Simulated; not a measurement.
**Knight shifts in Nb3Si**

Wanted: spin susceptibility and spin part of the Knight shift of Nb3Si, from the response to a Zeeman field.

Calculated with an electronic-structure code; DFT, PBE, plane-wave PAW, default files (PAW set soft_2), collinear spin, scalar-relativistic.

### Step 1. Starting point

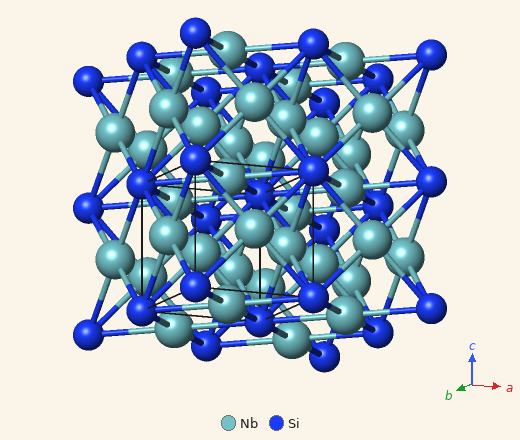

The starting structure, seen from a free direction (niobium teal, silicon blue). 2×2×2 cells are drawn. Some periodic images of atoms are drawn too.

The cell is an entry of the Crystallography Open Database; it need not be the form that is stable at ambient conditions.

### Step 2. The crystal in a Zeeman field

A field acting on the spins alone polarises the electrons at the Fermi level, and through exchange the cores. The spin density that this leaves at a nucleus gives the contact field (2μ₀/3) μB ρ_s, and its ratio to B is the isotropic contact shift K; the spin-dipolar anisotropy is not included. The field, 300 T, is far above laboratory fields so that the moment stands clear of numerical noise; it splits the spins by 35 meV, against a smearing of 50 meV. The net moment comes from states near the Fermi level, so the mesh must be dense.

File input.yaml:

```yaml
crystal:
  lattice:
    - [4.22, 0.0, 0.0]
    - [0.0, 4.22, 0.0]
    - [0.0, 0.0, 4.22]
  atoms:
    - { symbol: Nb, position: [0.5, 0.5, 0.0] }
    - { symbol: Nb, position: [0.5, 0.0, 0.5] }
    - { symbol: Nb, position: [0.0, 0.5, 0.5] }
    - { symbol: Si, position: [0.0, 0.0, 0.0] }
kpoints:
  mp_grid: { grid: [10, 10, 10] }
scf:
  lower_state_search: "off"
  occupations: { method: fermi_dirac, width: 0.05 }
  convergence: { dr2_threshold: 1.0e-10 }
hamiltonian:
  xc: pbe
output:
  efg: { contact_densities: true, quadrupole_moments_barn: { Nb: -0.32 } }
  forces: false
  dos: { de: 0.02 }
  write_density: true
  write_potential: true
  elf: true
  volumetric_format: npy
magnetization:
  spin_polarized: true
  magnetic_field: 300
```

Started as:

```bash
> dft run input.yaml --threads 4 --pin off --max-ram 8192MiB --backend cpu --events-out ev --progress --plain --runs-dir out
```

Numbers of over 12 decimals in the logs are rounded to 6 here.

The log of the run:

```text
[a pick of lines, long numbers rounded; other set-up, energy and force rows are left out]
Functional definition: PBE
Basis set: ecut = 420 eV, 1419 PW (Γ)
Symmetry: 48 space group operations
k-points: 56 of 1000
SCF iter   1: F=—  HF=-14294.942396 eV  |F-HF|=—  |Δ(HF+E_count)|=         —  Δρ=3.78e-2 (↑3.72e-2 ↓3.78e-2)  dr2=5.31e0  dr2_m=4.06e-4  M=0.086 μB ∫|m|=0.086 μB  β_m=1.00  ethr=3.10e-3  ⟨swp⟩=5.8  Hψ=13886  notcnv=0  defer=4
preconditioner: auto → Kerker (q_TF=auto, 2.486 Å⁻¹)  [metal: Δε(μ)=0.009 eV  Ē_g=5.350 eV  σ=0.050 eV  W_gap=0.05  n_scr=18 (ndim 8)  ℏωp=18.7 eV  f_vac=0.000  D(μ)=4.96/eV (n_scr^D=56)]
SCF iter   2: F=—  HF=-14294.041385 eV  |F-HF|=—  |Δ(HF+E_count)|=   9.01e-1  Δρ=2.73e-2 (↑2.70e-2 ↓2.73e-2)  dr2=2.61e0  dr2_m=1.50e-4  M=0.132 μB ∫|m|=0.132 μB  β_m=0.30  ethr=3.10e-3  ⟨swp⟩=2.8  Hψ=6258  notcnv=0  defer=196
SCF iter   3: F=—  HF=-14288.526905 eV  |F-HF|=—  |Δ(HF+E_count)|=    5.51e0  Δρ=5.50e-2 (↑5.50e-2 ↓4.85e-2)  dr2=2.94e-1  dr2_m=1.77e0  M=5.909 μB ∫|m|=5.909 μB  ethr=3.10e-3  ⟨swp⟩=2.8  Hψ=6208  notcnv=0  defer=196
SCF iter   4: F=—  HF=-14292.206836 eV  |F-HF|=—  |Δ(HF+E_count)|=         —  Δρ=3.76e-2 (↑3.51e-2 ↓3.76e-2)  dr2=1.57e-1  dr2_m=8.75e-1  M=1.772 μB ∫|m|=1.842 μB  β_m=0.30  ethr=6.84e-4  ⟨swp⟩=3.2  Hψ=6998  notcnv=0  defer=107
SCF iter   5: F=—  HF=-14292.612647 eV  |F-HF|=—  |Δ(HF+E_count)|=   4.06e-1  Δρ=2.90e-2 (↑2.80e-2 ↓2.90e-2)  dr2=8.12e-2  dr2_m=5.40e-1  M=1.421 μB ∫|m|=1.493 μB  β_m=0.30  ethr=3.64e-4  ⟨swp⟩=1.7  Hψ=3583  notcnv=0  defer=107
SCF iter   6: F=—  HF=-14292.865525 eV  |F-HF|=—  |Δ(HF+E_count)|=   2.53e-1  Δρ=2.22e-2 (↑2.22e-2 ↓2.14e-2)  dr2=6.15e-3  dr2_m=3.26e-1  M=1.161 μB ∫|m|=1.235 μB  β_m=0.30  ethr=1.89e-4  ⟨swp⟩=2.3  Hψ=5351  notcnv=0  defer=107
SCF iter   7: F=—  HF=-14293.016672 eV  |F-HF|=—  |Δ(HF+E_count)|=   1.51e-1  Δρ=1.68e-2 (↑1.68e-2 ↓1.62e-2)  dr2=1.43e-3  dr2_m=1.87e-1  M=1.020 μB ∫|m|=1.082 μB  β_m=0.30  ethr=1.43e-5  ⟨swp⟩=2.4  Hψ=5403  notcnv=0  defer=109
SCF iter   8: F=—  HF=-14293.104586 eV  |F-HF|=—  |Δ(HF+E_count)|=   8.79e-2  Δρ=1.25e-2 (↑1.25e-2 ↓1.25e-2)  dr2=5.96e-5  dr2_m=1.08e-1  M=0.919 μB ∫|m|=0.968 μB  β_m=0.30  ethr=3.33e-6  ⟨swp⟩=2.2  Hψ=5262  notcnv=0  defer=109
SCF iter   9: F=—  HF=-14293.155885 eV  |F-HF|=—  |Δ(HF+E_count)|=   5.13e-2  Δρ=9.52e-3 (↑9.50e-3 ↓9.52e-3)  dr2=8.16e-5  dr2_m=6.23e-2  M=0.839 μB ∫|m|=0.879 μB  β_m=0.65  ethr=1.39e-7  ⟨swp⟩=2.6  Hψ=5788  notcnv=0  defer=109
SCF iter  10: F=—  HF=-14293.238776 eV  |F-HF|=—  |Δ(HF+E_count)|=   8.29e-2  Δρ=2.09e-3 (↑1.84e-3 ↓2.09e-3)  dr2=4.59e-4  dr2_m=2.59e-3  M=0.397 μB ∫|m|=0.410 μB  β_m=0.82  ethr=1.39e-7  ⟨swp⟩=3.1  Hψ=8493  notcnv=0  defer=109
SCF iter  11: F=—  HF=-14293.244674 eV  |F-HF|=—  |Δ(HF+E_count)|=   5.90e-3  Δρ=6.24e-4 (↑5.37e-4 ↓6.24e-4)  dr2=1.04e-4  dr2_m=2.21e-4  M=0.232 μB ∫|m|=0.234 μB  β_m=0.91  ethr=1.39e-7  ⟨swp⟩=3.3  Hψ=7403  notcnv=0  defer=108
SCF iter  12: F=—  HF=-14293.245322 eV  |F-HF|=—  |Δ(HF+E_count)|=   6.47e-4  Δρ=1.07e-4 (↑9.73e-5 ↓1.07e-4)  dr2=1.38e-6  dr2_m=6.40e-6  M=0.154 μB ∫|m|=0.154 μB  β_m=0.96  ethr=1.39e-7  ⟨swp⟩=2.6  Hψ=5824  notcnv=0  defer=108
SCF iter  13: F=—  HF=-14293.245336 eV  |F-HF|=—  |Δ(HF+E_count)|=   1.42e-5  Δρ=8.99e-6 (↑5.31e-6 ↓8.99e-6)  dr2=1.76e-7  dr2_m=1.54e-8  M=0.164 μB ∫|m|=0.164 μB  β_m=0.98  ethr=3.21e-9  ⟨swp⟩=2.0  Hψ=5723  notcnv=0  defer=121
SCF iter  14: F=—  HF=-14293.245336 eV  |F-HF|=—  |Δ(HF+E_count)|=  7.86e-10  Δρ=3.08e-6 (↑2.50e-6 ↓3.08e-6)  dr2=9.70e-9  dr2_m=3.63e-9  M=0.163 μB ∫|m|=0.163 μB  β_m=0.99  ethr=4.08e-10  ⟨swp⟩=2.3  Hψ=4867  notcnv=0  defer=121
SCF iter  15: F=—  HF=-14293.245336 eV  |F-HF|=—  |Δ(HF+E_count)|=   8.07e-9  Δρ=3.84e-7 (↑3.84e-7 ↓3.21e-7)  dr2=3.54e-10  dr2_m=3.25e-11  M=0.164 μB ∫|m|=0.164 μB  β_m=0.99  ethr=2.26e-11  ⟨swp⟩=2.5  Hψ=5372  notcnv=0  defer=121
SCF iter  16: F=-14293.245336 eV  HF=-14293.245336 eV  |F-HF|=1.27e-11  |Δ(HF+E_count)|=  1.27e-11  Δρ=1.12e-7 (↑9.95e-8 ↓1.12e-7)  dr2=3.38e-12  dr2_m=6.56e-12  M=0.164 μB ∫|m|=0.164 μB  β_m=1.00  ethr=1.00e-12  ⟨swp⟩=6.5  Hψ=8430  notcnv=0
SCF iter  17: F=-14293.245336 eV  HF=-14293.245336 eV  |F-HF|=1.82e-12  |Δ(HF+E_count)|=  1.46e-11  Δρ=1.48e-8 (↑1.48e-8 ↓1.23e-8)  dr2=8.13e-14  dr2_m=1.03e-13  M=0.164 μB ∫|m|=0.164 μB  ethr=1.00e-12  ⟨swp⟩=1.0  Hψ=7014  notcnv=0
SCF converged after 17 iterations
Magnetization: 0.1636 μB (21.5818 up, 21.4182 down)
Absolute magnetization: 0.1636 μB (∫|ρ↑−ρ↓|, with the PAW one-centre terms)
Per-site moments (μB) at R_I (Å): [(0.038767, 1.230896), (0.038767, 1.230896), (0.038767, 1.230896), (0.00369102, 1.230896)]
Free energy (F): -14293.245336 eV
Fermi energy:    14.697497 eV
--- PAW observables at the nuclei: V_zz in 10²¹ V/m², potentials from the cell's mean, atoms counted from 1 ---
  atom   1  Nb V_zz =    -7.489187   η = 0.0000   by run symmetry: allowed   C_q = +57.9481 MHz
            electrostatic potential = -6140.960062 V   contact ρ = 540913.560892 e/Å³   contact ρ_s (e/Å³): all electrons -0.018016, valence +0.000752
  atom   2  Nb V_zz =    -7.489187   η = 0.0000   by run symmetry: allowed   C_q = +57.9481 MHz
            electrostatic potential = -6140.960062 V   contact ρ = 540913.560892 e/Å³   contact ρ_s (e/Å³): all electrons -0.018016, valence +0.000752
  atom   3  Nb V_zz =    -7.489187   η = 0.0000   by run symmetry: allowed   C_q = +57.9481 MHz
            electrostatic potential = -6140.960062 V   contact ρ = 540913.560892 e/Å³   contact ρ_s (e/Å³): all electrons -0.018016, valence +0.000752
  atom   4  Si V_zz =    -0.000000   η = 0.0000   by run symmetry: forbidden
            electrostatic potential = -1366.888999 V   contact ρ = 12809.354248 e/Å³   contact ρ_s (e/Å³): all electrons -0.004514, valence -0.004127
--- Band table (eV; the first three rows and the last of 112) ---
  k-point 0 ↑: bands = ["-40.0962", "-39.9058", "-39.9058", "-16.4500", "-16.4500", "-16.4500", "-16.0062", "-16.0062", "-16.0062", "-15.6531", "-15.6531", "-15.6531", "5.6199", "10.3557", "11.9311", "11.9311", "12.2572", "12.2572", "12.2572", "14.3349", "14.3349", "14.3349", "16.1075", "16.1075", "16.1075", "18.1079", "18.1079", "18.1372", "19.2102", "19.8778"]
  k-point 1 ↑: bands = ["-40.0921", "-39.9099", "-39.9057", "-16.4392", "-16.4392", "-16.4341", "-16.0099", "-16.0099", "-16.0080", "-15.6742", "-15.6612", "-15.6612", "5.7059", "10.4424", "11.7807", "12.0419", "12.2574", "12.2574", "12.3014", "14.2441", "14.2441", "14.2532", "16.0060", "16.3585", "16.3585", "17.9465", "18.1152", "18.4195", "19.0394", "19.4906"]
  k-point 2 ↑: bands = ["-40.0803", "-39.9218", "-39.9056", "-16.4087", "-16.4087", "-16.3876", "-16.0217", "-16.0217", "-16.0125", "-15.7343", "-15.6826", "-15.6826", "5.9522", "10.6382", "11.3776", "12.2375", "12.2375", "12.3615", "12.4272", "14.1541", "14.1541", "14.2324", "15.7359", "16.8579", "16.8579", "17.4907", "18.1040", "18.5834", "18.7854", "18.8277"]
  k-point 55 ↓: bands = ["-39.9103", "-39.9103", "-39.9103", "-16.5893", "-16.3715", "-16.3715", "-16.3715", "-15.6828", "-15.6828", "-15.6828", "-15.5696", "-15.5696", "6.8606", "11.8064", "11.8064", "11.8064", "12.8029", "12.8029", "12.8029", "14.7060", "14.7060", "14.7060", "16.0210", "16.0210", "16.0210", "16.3457", "16.9205", "16.9205", "17.4508", "19.3618"]
```

It took 9.6 s on 4 threads of Arm Neoverse V1, shared host; peak memory 0.53 GiB.

The moment is 0.164 μB a cell, a spin susceptibility of 76.2 × 10⁻⁶ emu per mole of atoms. With 7.769 T for 1 e/Å³:

```csv
site,nucleus,contact shift (ppm),from valence states,rest (mostly cores)
Nb,93Nb,-467,19,-486
Si,29Si,-117,-107,-10
```

The split depends on the files: semicore shells that they treat as valence count in the first part.

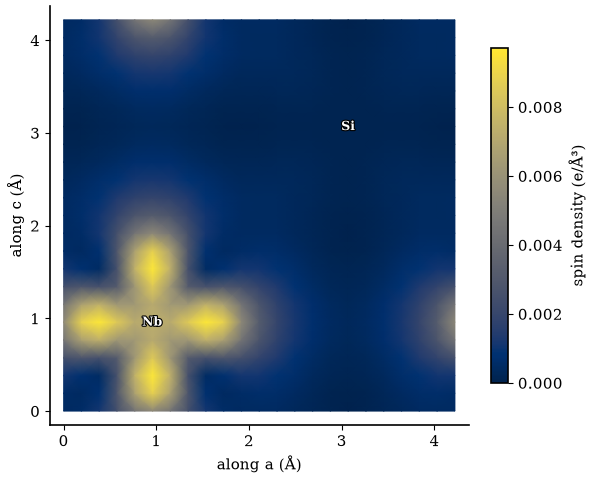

Spin density in the ac plane at fractional y = 0.000, with atoms of Nb and Si within 0.2 Å of it. The map starts off the cell's origin, so that atoms lie inside it.

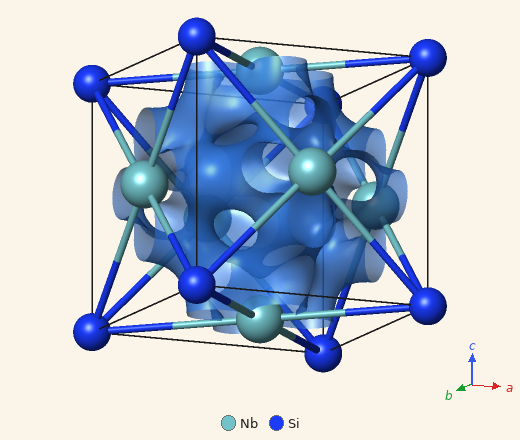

Surface of spin density = 0.0022 e/Å³, which holds about 70 % of the integral of its size.

### Step 3. Is the response linear?

The shift is a ratio that holds only while the moment grows in step with the field, so the field is doubled.

Changes to input.yaml since step 2:

```diff
@@ -21,9 +21,4 @@
   forces: false
-  dos: { de: 0.02 }
-  write_density: true
-  write_potential: true
-  elf: true
-  volumetric_format: npy
 magnetization:
   spin_polarized: true
-  magnetic_field: 300
+  magnetic_field: 600
```

The log of the run:

```text
[a pick of lines, long numbers rounded; other set-up, energy and force rows are left out]
[...]
Basis set: ecut = 420 eV, 1419 PW (Γ)
[... 1 set-up line as in the run before ...]
k-points: 56 of 1000
[...]
SCF converged after 16 iterations
Magnetization: 0.3222 μB (21.6611 up, 21.3389 down)
Absolute magnetization: 0.3222 μB (∫|ρ↑−ρ↓|, with the PAW one-centre terms)
Per-site moments (μB) at R_I (Å): [(0.076361, 1.230896), (0.076361, 1.230896), (0.076361, 1.230896), (0.0071586, 1.230896)]
Free energy (F): -14293.249565 eV
Fermi energy:    14.703354 eV
[...]
atom   1  Nb V_zz =    -7.570246   η = 0.0000   by run symmetry: allowed   C_q = +58.5753 MHz
[...]
atom   2  Nb V_zz =    -7.570246   η = 0.0000   by run symmetry: allowed   C_q = +58.5753 MHz
[...]
atom   3  Nb V_zz =    -7.570246   η = 0.0000   by run symmetry: allowed   C_q = +58.5753 MHz
[...]
atom   4  Si V_zz =    +0.000000   η = 0.0000   by run symmetry: forbidden
[...]
```

It took 8.1 s on 4 threads; peak memory 0.5 GiB; 28 s of CPU time.

The moment goes from 0.164 to 0.322 μB, a factor of 1.97, and the shift of Nb from -467 to -447 ppm. The response is not linear at these fields: Nb moves by +20 ppm and Si moves by -25 ppm, so the values depend on the field used.

### Step 4. Other settings

Each row names what differs in the settings from the first run, the PAW files staying the same unless named (PBE, default files (PAW set soft_2), mesh 10×10×10, fermi dirac smearing of 0.05 eV, cutoff 420 eV, 300 T). Shifts in ppm; times on 4 threads of Arm Neoverse V1, shared host.

```csv
run,time,χ_s (10⁻⁶ emu/mol),Nb,Si
first run,9.6 s,76.2,-467,-117
mesh 13×13×13,10 s,72.4,-468,-101
fermi dirac 0.1 eV,7 s,66.3,-397,-175
mesh 4×4×4,2.2 s,261,-5360,-2460
```

### Step 5. Results

| Item | Value |
| --- | --- |
| 93Nb contact shift | -467 ppm |
| 29Si contact shift | -117 ppm |
| spin susceptibility | 76.2 × 10⁻⁶ emu per mole of atoms |

In words: The spin part of the Knight shift is -467 ppm on Nb and -117 ppm on Si in the first run. For its size, with shifts under 60 ppm counted as 60, Si moves most with the settings. Widening the smearing to 0.1 eV changes the shift of Si by -58 ppm. The finer mesh 13×13×13 changes the shift of Si by +16 ppm; at least one site moves by over 5 %, so the first run is not converged in the mesh. Over the rows of this table on the first cell the shift spans -5360 to -397 ppm on Nb and -2460 to -101 ppm on Si. On Nb the cores give a negative part that outweighs the valence part, as is usual where d states carry the induced moment. 1 further run of this session (failed, refused or on trial settings) is not shown. The orbital shift is left out; on d- and f-block metals such as Nb it can be large.

[Logs are printed without paths, hosts, clocks, repeated set-up lines and the standing remarks that a program may print on its own settings, such as how far it seeks lower states.]

[Hosts, paths, dates, database ids (printed as entryN), source tags and the programs' standing remarks are cut or masked in the printed files.]
